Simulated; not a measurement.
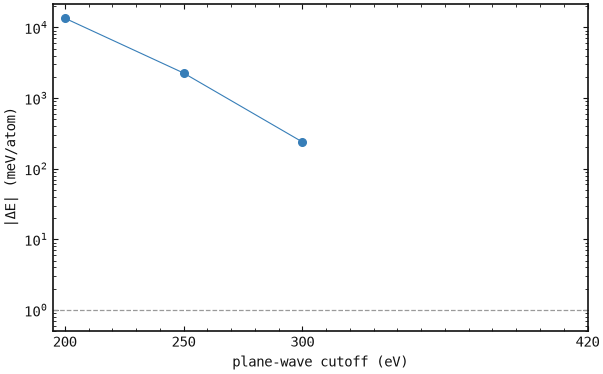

Convergence test: the plane-wave cutoff (density cutoff scaled with it) is varied and all else is held.
GaCu3 (P1, 4 atoms in the cell); the program, DFT PBE, scalar-relativistic, plane waves, PAW; 8×8×8 k-mesh, Gaussian smearing of 0.1 eV.
ΔE is the free energy less its value at the largest setting, 420 eV.
Dashed lines or grey bands mark the tolerance: 1 meV/atom.
The atoms sit off their equilibrium sites.

**What is enough for the free energy to 1 meV/atom?**

The free energy at the last setting but one, 300 eV, is still more than 1 meV/atom from the largest setting's value, so the scan doesn't show it converged. It is off by 14000 meV/atom at 200 eV, 2300 meV/atom at 250 eV and 240 meV/atom at 300 eV (always above it). The smaller bases give higher energies, which fall towards the limit as the basis grows.

Cost: 4 timed runs behind this (PBE single point; inputs of 4 atoms) needed 12 to 24 s of wall time each, on 2 threads (processor not recorded). The program was a development build.
